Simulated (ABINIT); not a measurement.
## SnSe2 (P-3m1): G0W0 with ABINIT, start to end

How does a plane-wave GW calculation on SnSe2 (P-3m1) run from the first input to the gap?

Program: ABINIT 10.8.3. Level of theory: PBE and many-body steps on it, plane waves. Results are calculated unless marked as measured.

**What was measured.**

- Gap 1.21 ± 0.04 eV: quasiparticle gap from STS band edges on large flat area; scanning tunneling spectroscopy, log dI/dV edge fit; 77.6 K; bulk crystal (n-type SnSe2 region of partially converted crystal) (“Lateral heterostructures formed by thermally converting n-type SnSe2 to p-type SnSe”, 2018, arxiv:1804.01202).

- Gap 1 eV: indirect gap from optical absorption (approximate); optical absorption; bulk crystal (quoted in “Lateral heterostructures formed by thermally converting n-type SnSe2 to p-type SnSe”, 2018, arxiv:1804.01202).

- Gap 1.207 eV: direct band-edge excitonic transition; piezoreflectance; 300 K; bulk crystal (CVT-grown single crystal) (“Temperature Dependent Excitonic Transition Energy and Enhanced Electron-Phonon Coupling in Layered Ternary SnS2-xSex Semiconductors with Fully Tunable Stoichiometry”, 2021, pmc:8069899).

**1. Starting point**

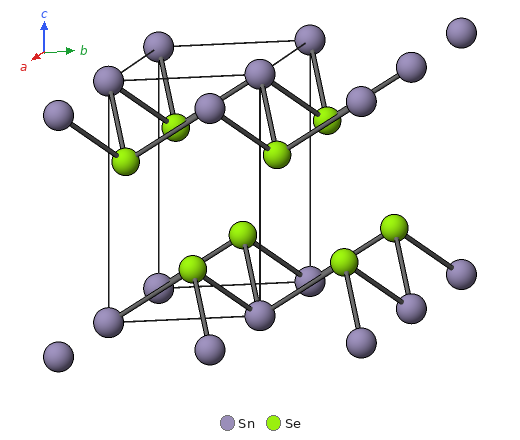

Start, viewed slightly off an axis; tin purple, selenium green. 2×2×1 cells are drawn. Bonds to atoms that aren't drawn are left out. Some periodic images of atoms are drawn too.

As a file:

```cif
data_structure
_symmetry_space_group_name_H-M 'P-3m1'
_symmetry_Int_Tables_number 164
_cell_length_a 3.8110
_cell_length_b 3.8110
_cell_length_c 6.1360
_cell_angle_alpha 90.000
_cell_angle_beta 90.000
_cell_angle_gamma 120.000
_cell_volume 77.18
loop_
_atom_site_label
_atom_site_type_symbol
_atom_site_symmetry_multiplicity
_atom_site_Wyckoff_symbol
_atom_site_fract_x
_atom_site_fract_y
_atom_site_fract_z
_atom_site_occupancy
Sn1 Sn 1 a 0.00000 0.00000 0.00000 1
Se1 Se 2 d 0.33333 0.66667 0.24900 1
```

The cell and positions come from the Crystallography Open Database and are kept as given unless a step says otherwise.

**2. Ground state**

This step: ABINIT 10.8.3; DFT, PBE, plane waves, norm-conserving pseudopotentials.

The ground-state density comes first.

run.abi reads:

```
acell 3*1.0 Angstrom
rprim 
  3.810999999987 0.000000000003 0.000000000000
  -1.905499999996 3.300422813810 0.000000000000
  0.000000000000 0.000000000000 6.136000000000
ntypat 2
znucl 50 34
natom 3
typat 1 2 2
xred 
  0.000000000000 0.000000000000 0.000000000000
  0.333333333333 0.666666666667 0.249000000000
  0.666666666667 0.333333333333 0.751000000000
pp_dirpath "pseudos"
pseudos "Sn.upf, Se.upf"
ecut 48
ngkpt 6 6 4
nshiftk 1
shiftk 0 0 0
kptopt 1
chksymbreak 0
nband 40
occopt 1
tolvrs 1e-08
nstep 60
prtwf 0
indata_prefix "in"
outdata_prefix "out"
tmpdata_prefix "tmp"
```

Launch:

```sh
OMP_NUM_THREADS=1 mpirun -n 4 abinit run.abi > log
```

Numbers of over 12 decimals in the logs are rounded to 6 here.

What it wrote:

```text
.Version 10.8.3 of ABINIT. v10.8.2 released Aug 2026.

 Symmetries : space group P-3 m 1 (#164); Bravais hP (primitive hexag.)
================================================================================
 Values of the parameters that define the memory need of the present run
     intxc =       0    ionmov =       0      iscf =       7    lmnmax =       6
     lnmax =       6     mgfft =      75  mpssoang =       3    mqgrid =    3617
     natom =       3  nloc_mem =       1    nspden =       1   nspinor =       1
    nsppol =       1      nsym =      12    n1xccc =    2501    ntypat =       2
    occopt =       1   xclevel =       2
-    mband =          40        mffmem =           1         mkmem =           6
       mpw =        8310          nfft =      172800          nkpt =          24
================================================================================
  Rough estimation (10% accuracy) of disk space for files :
================================================================================

--------------------------------------------------------------------------------
------------- Echo of variables that govern the present computation ------------
--------------------------------------------------------------------------------
 -outvars: echo values of preprocessed input variables --------
            acell      1.8897261259E+00  1.8897261259E+00  1.8897261259E+00 Bohr

      chksymbreak           0
             ecut      4.80000000E+01 Hartree
-          fftalg         312

              ixc     -101130
              kpt      0.00000000E+00  0.00000000E+00  0.00000000E+00
                       1.66666667E-01  0.00000000E+00  0.00000000E+00
                       3.33333333E-01  0.00000000E+00  0.00000000E+00
                       5.00000000E-01  0.00000000E+00  0.00000000E+00
                       1.66666667E-01  1.66666667E-01  0.00000000E+00
                       3.33333333E-01  1.66666667E-01  0.00000000E+00
                       3.33333333E-01  3.33333333E-01  0.00000000E+00
                       0.00000000E+00  0.00000000E+00  2.50000000E-01
                       1.66666667E-01  0.00000000E+00  2.50000000E-01
   [... 13 further rows ...]
                       3.33333333E-01  1.66666667E-01  5.00000000E-01
                       3.33333333E-01  3.33333333E-01  5.00000000E-01
         kptrlatt        6    0    0      0    6    0      0    0    4
          kptrlen      4.32104776E+01
P           mkmem           6
            natom           3
            nband          40
            ngfft          48      48      75
             nkpt          24
            nstep          60
             nsym          12
           ntypat           2
              occ      2.000000  2.000000  2.000000  2.000000  2.000000  2.000000
                       2.000000  2.000000  2.000000  2.000000  2.000000  2.000000
                       2.000000  2.000000  2.000000  2.000000  2.000000  2.000000
                       2.000000  2.000000  2.000000  2.000000  2.000000  2.000000
                       2.000000  2.000000  2.000000  2.000000  2.000000  2.000000
                       2.000000  2.000000  2.000000  2.000000  2.000000  0.000000
                       0.000000  0.000000  0.000000  0.000000
            prtwf           0
            rprim      3.8110000000E+00  3.0000000000E-12  0.0000000000E+00
[...]
spgroup         164

           tolvrs      1.00000000E-08

             xred      0.0000000000E+00  0.0000000000E+00  0.0000000000E+00
[...]
znucl       50.00000   34.00000

================================================================================

 chkinp: Checking input parameters for consistency.

================================================================================
== DATASET  1 ==================================================================
-   mpi_nproc: 4, omp_nthreads: 1 (-1 if OMP is not activated)

--- !DatasetInfo
iteration_state: {dtset: 1, }
dimensions: {natom: 3, nkpt: 24, mband: 40, nsppol: 1, nspinor: 1, nspden: 1, mpw: 8310, }
cutoff_energies: {ecut:  48.0, pawecutdg:  -1.0, }
electrons: {nelect:   7.00000000E+01, charge:   0.00000000E+00, occopt:   1.00000000E+00, tsmear:   1.00000000E-02, }

 Real(R)+Recip(G) space primitive vectors, cartesian coordinates (Bohr,Bohr^-1):
 R(1)=  7.2017463  0.0000000  0.0000000  G(1)=  0.1388552  0.0801681  0.0000000
 R(2)= -3.6008731  6.2368952  0.0000000  G(2)=  0.0000000  0.1603362  0.0000000
 R(3)=  0.0000000  0.0000000 11.5953595  G(3)=  0.0000000  0.0000000  0.0862414
 Unit cell volume ucvol=  5.2082339E+02 bohr^3
 Angles (23,13,12)=  9.00000000E+01  9.00000000E+01  1.20000000E+02 degrees

 getcut: wavevector=  0.0000  0.0000  0.0000  ngfft=  48  48  75
         ecut(hartree)=     48.000   => boxcut(ratio)=   2.04626

--- Pseudopotential description ------------------------------------------------
- Sn Generated using ONCVPSP code by D. R. Hamann
- 50.00000  22.00000  171031                  znucl, zion, pspdat
12 -101130 2 -1 1628                          pspcod,pspxc,lmax,lloc,mmax
     nproj     2     2     2
  pspatm : epsatm=   27.31087254
         --- l  ekb(1:nproj) -->
[...]
pspatm: atomic psp has been read  and splines computed

[...]
--- !BeginCycle
iteration_state: {dtset: 1, }
solver: {iscf: 7, nstep: 60, nline: 4, wfoptalg: 0, }
tolerances: {tolvrs: 1.00E-08, }

     iter   Etot(hartree)      deltaE(h)  residm     vres2
 ETOT  1  -894.16323327138    -8.942E+02 1.191E+00 2.258E+02
 ETOT  2  -898.11411757450    -3.951E+00 2.113E-02 1.369E+02
 ETOT  3  -898.12522907450    -1.111E-02 1.248E-02 3.899E+01
 ETOT  4  -898.12694945592    -1.720E-03 2.601E-02 1.056E+01
 ETOT  5  -898.12801655194    -1.067E-03 7.958E-04 6.610E-01
 ETOT  6  -898.12806439653    -4.784E-05 5.887E-05 1.458E-02
 ETOT  7  -898.12806559767    -1.201E-06 1.000E-04 4.229E-04
 ETOT  8  -898.12806563533    -3.766E-08 3.236E-05 7.305E-05
 ETOT  9  -898.12806564093    -5.602E-09 6.002E-05 1.368E-06
 ETOT 10  -898.12806564113    -1.908E-10 1.932E-05 4.205E-08
 ETOT 11  -898.12806564108     4.479E-11 3.580E-05 3.842E-09

 At SCF step   11       vres2   =  3.84E-09 < tolvrs=  1.00E-08 =>converged.

 Cartesian components of stress tensor (hartree/bohr^3)
  sigma(1 1)= -1.26730141E-04  sigma(3 2)=  0.00000000E+00
  sigma(2 2)= -1.26730141E-04  sigma(3 1)=  0.00000000E+00
  sigma(3 3)= -1.72331815E-04  sigma(2 1)=  0.00000000E+00

--- !ResultsGS
iteration_state: {dtset: 1, }
comment   : Summary of ground state results
lattice_vectors:
- [  7.2017463,   0.0000000,   0.0000000, ]
- [ -3.6008731,   6.2368952,   0.0000000, ]
- [  0.0000000,   0.0000000,  11.5953595, ]
lattice_lengths: [   7.20175,    7.20175,   11.59536, ]
lattice_angles: [ 90.000,  90.000, 120.000, ] # degrees, (23, 13, 12)
lattice_volume:   5.2082339E+02
convergence: {deltae:  4.479E-11, res2:  3.842E-09, residm:  3.580E-05, diffor: null, }
etotal    :  -8.98128066E+02
entropy   :   0.00000000E+00
fermie    :   2.07145495E-01
cartesian_stress_tensor: # hartree/bohr^3
- [ -1.26730141E-04,   0.00000000E+00,   0.00000000E+00, ]
- [  0.00000000E+00,  -1.26730141E-04,   0.00000000E+00, ]
- [  0.00000000E+00,   0.00000000E+00,  -1.72331815E-04, ]
pressure_GPa:   4.1757E+00
xred      :
- [  0.0000E+00,   0.0000E+00,   0.0000E+00, Sn]
- [  3.3333E-01,   6.6667E-01,   2.4900E-01, Se]
- [  6.6667E-01,   3.3333E-01,   7.5100E-01, Se]
cartesian_forces: # hartree/bohr
- [  1.48484686E-36,  -1.88625046E-24,  -5.78241159E-19, ]
- [ -5.19696401E-36,   6.60187662E-24,   1.54512306E-02, ]
- [  3.71211715E-36,  -4.71562616E-24,  -1.54512306E-02, ]
force_length_stats: {min:   5.78241159E-19, max:   1.54512306E-02, mean:   1.03008204E-02, }

 Integrated electronic density in atomic spheres:
 ------------------------------------------------
 Atom  Sphere_radius  Integrated_density
[...]
2        2.00000         21.25035261
    3        2.00000         21.25035261
================================================================================

 ----iterations are completed or convergence reached----

 Mean square residual over all n,k,spin=   44.019E-09; max=  35.801E-06
 reduced coordinates (array xred) for    3 atoms
       0.000000000000      0.000000000000      0.000000000000
       0.333333333333      0.666666666667      0.249000000000
       0.666666666667      0.333333333333      0.751000000000
 rms dE/dt=  8.4458E-02; max dE/dt=  1.7916E-01; dE/dt below (all hartree)
    1       0.000000000000      0.000000000000      0.000000000000
    2       0.000000000000     -0.000000000000     -0.179162573398
    3       0.000000000000      0.000000000000      0.179162573398

 cartesian coordinates (angstrom) at end:
    1      0.000000     0.000000     0.000000
    2     -1.67e-12     2.200282     1.527864
    3      1.905500     1.100141     4.608136

 cartesian forces (hartree/bohr) at end:
    1      0.000000    -0.000000    -0.000000
    2     -0.000000     0.000000     0.015451
    3      0.000000    -0.000000    -0.015451
 frms,max,avg= 7.2837799E-03 1.5451231E-02   0.000E+00  0.000E+00  0.000E+00 h/b

 cartesian forces (eV/Angstrom) at end:
    1      0.000000    -0.000000    -0.000000
    2     -0.000000     0.000000     0.794534
    3      0.000000    -0.000000    -0.794534
 frms,max,avg= 3.7454702E-01 7.9453422E-01   0.000E+00  0.000E+00  0.000E+00 e/A
 length scales=  1.889726125908  1.889726125908  1.889726125908 bohr
              =  1.000000000000  1.000000000000  1.000000000000 angstroms
 prteigrs : about to open file out_EIG
 Fermi (or HOMO) energy (hartree) =   0.20715   Average Vxc (hartree)=  -0.36803
 Eigenvalues (hartree) for nkpt=  24  k points:
 kpt#   1, nband= 40, wtk=  0.00694, kpt=  0.0000  0.0000  0.0000 (reduced coord)
  -7.40558   -7.40558   -5.18192   -5.18192   -5.18192   -5.18192   -5.18019   -5.18018
  -4.54362   -2.91858   -2.91858   -2.91848   -1.51382   -1.51382   -1.51381   -1.51381
  -1.51224   -1.51224   -1.51222   -1.51222   -1.51167   -1.51167   -0.57512   -0.57512
  -0.57379   -0.57323   -0.57323   -0.30713   -0.24185   -0.01565    0.18187    0.18187
   0.19291    0.19291    0.20715    0.24756    0.31615    0.37814    0.37814    0.50655
 prteigrs : prtvol=0 or 1, do not print more k-points.

--- !EnergyTerms
iteration_state     : {dtset: 1, }
comment             : Components of total free energy in Hartree
kinetic             :  3.69681863524365E+02
hartree             :  3.69199359582189E+02
xc                  : -8.47663695483911E+01
Ewald energy        : -3.93006523174324E+02
psp_core            :  1.04957867612685E+01
local_psp           : -9.90501337790154E+02
non_local_psp       : -1.79230844996033E+02
total_energy        : -8.98128065641081E+02
total_energy_eV     : -2.44393096925152E+04
band_energy         : -1.54133043762427E+02

 Cartesian components of stress tensor (hartree/bohr^3)
  sigma(1 1)= -1.26730141E-04  sigma(3 2)=  0.00000000E+00
  sigma(2 2)= -1.26730141E-04  sigma(3 1)=  0.00000000E+00
  sigma(3 3)= -1.72331815E-04  sigma(2 1)=  0.00000000E+00

-Cartesian components of stress tensor (GPa)         [Pressure=  4.1757E+00 GPa]
- sigma(1 1)= -3.72852946E+00  sigma(3 2)=  0.00000000E+00
- sigma(2 2)= -3.72852946E+00  sigma(3 1)=  0.00000000E+00
- sigma(3 3)= -5.07017706E+00  sigma(2 1)=  0.00000000E+00

== END DATASET(S) ==============================================================
================================================================================

 -outvars: echo values of variables after computation  --------
           etotal     -8.9812806564E+02
            nband          40
             nkpt          24
          spgroup         164
 [... the other variables as echoed above ...]

 Calculation completed.
```

Wall time 88 s (4 MPI ranks of Arm Neoverse V1, shared host); peak memory 0.49 GiB; 5.9 min of CPU time.

This step gave:

```
total energy               : -24439.3097 eV
gap                        : 0.8191 eV
k of the valence top       : 0, 0, 0
k of the conduction bottom : 0.5, 0, 0.25
least direct gap           : 1.100 eV
pressure                   : 4.176 GPa
```

The gap is indirect, with the least direct gap 0.28 eV higher.

The cutoff was set for levels, not for stress, so the pressure can be off by some GPa.

(Continued in part 2 of 3.)

[Paths, hosts, dates, memory and timing lines, banners, echoed tables and standing remarks are left out of the program output.]

[Logs are printed without paths, hosts, clocks, repeated set-up lines and the standing remarks that a program may print on its own settings, such as how far it seeks lower states.]

[Runs of the session that timed out or met a known fault of the program may be left out.]

[Hosts, paths, dates, database ids (printed as entryN), source tags and the programs' standing remarks are cut or masked in the printed files.]

[G0W0 gaps are taken among the corrected bands and points alone; a level outside them can change the order at an edge.]

[Where the unnamed code stands beside ABINIT at settings called matched, ABINIT's density can come from a denser mesh and the files from another edition; pairs whose starting gaps differed by over 0.03 eV were left out, so agreement reads better than it is.]
